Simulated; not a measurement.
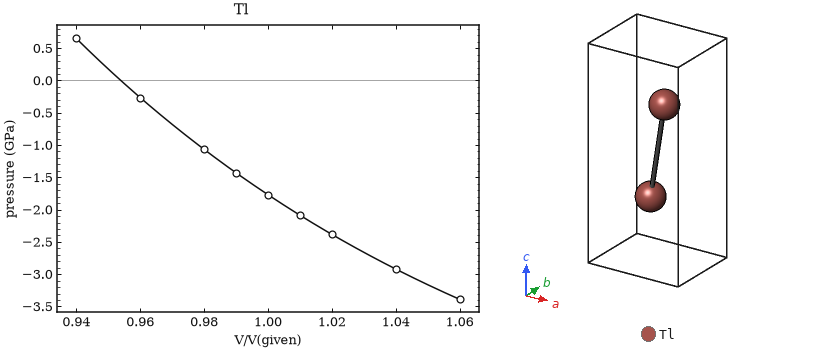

Plotted: pressure against V/V(given) for Tl, space group P6_3/mmc (No. 194). The conventional cell is drawn beside the plot.

Structure:
```
Tl
1.0
     3.45600    0.00000    0.00000
    -1.72800    2.99298    0.00000
     0.00000    0.00000    5.52500
Tl
2
Direct
  0.33333 0.66667 0.25000
  0.66667 0.33333 0.75000
```

Calculation: periodic Kohn-Sham DFT of a crystal at fixed atoms, scaled to the stated factor times the given cell; pressure positive in compression. Level: LDA, no spin-orbit coupling.

- method: all-electron PAW
- relativity: scalar
- k mesh: 11×11×6
- occupations: Fermi–Dirac
- smearing width: 0.05 eV
- nucleus: Gaussian

V(given) is 28.57 Å³/atom.

From this curve and the settings, what does the calculation give for the largest field gradient Vzz at the same points?

The largest field gradient Vzz rises from −2.672 1e21 V/m² at V/V(given) 0.94 to −2.152 1e21 V/m² at 1.06.

```json
{"V/V(given)": "0.94", "largest field gradient Vzz (1e21 V/m²)": "-2.672"}
{"V/V(given)": "0.96", "largest field gradient Vzz (1e21 V/m²)": "-2.548"}
{"V/V(given)": "0.98", "largest field gradient Vzz (1e21 V/m²)": "-2.427"}
{"V/V(given)": "0.99", "largest field gradient Vzz (1e21 V/m²)": "-2.372"}
{"V/V(given)": "1.00", "largest field gradient Vzz (1e21 V/m²)": "-2.321"}
{"V/V(given)": "1.01", "largest field gradient Vzz (1e21 V/m²)": "-2.277"}
{"V/V(given)": "1.02", "largest field gradient Vzz (1e21 V/m²)": "-2.240"}
{"V/V(given)": "1.04", "largest field gradient Vzz (1e21 V/m²)": "-2.184"}
{"V/V(given)": "1.06", "largest field gradient Vzz (1e21 V/m²)": "-2.152"}
```

Note: field gradient without spin-orbit coupling on heavy atoms; no gap: field gradients move with the k mesh; no spin-orbit coupling on heavy atoms; shape and atomic fractions are frozen while scaling, which makes layered, chain and framework solids too stiff.

Time and hardware: 9 timed runs behind this (inputs of 2 atoms) took 5.8 to 10 s of wall time each (median 6.3 s), on one thread of Arm Neoverse V2. Launch command: `dft run input.yaml --threads 1 --pin off --max-ram 3072MiB --backend cpu --events-out ev --progress --plain --runs-dir out`. The hosts were shared with other jobs. The program was a development build.
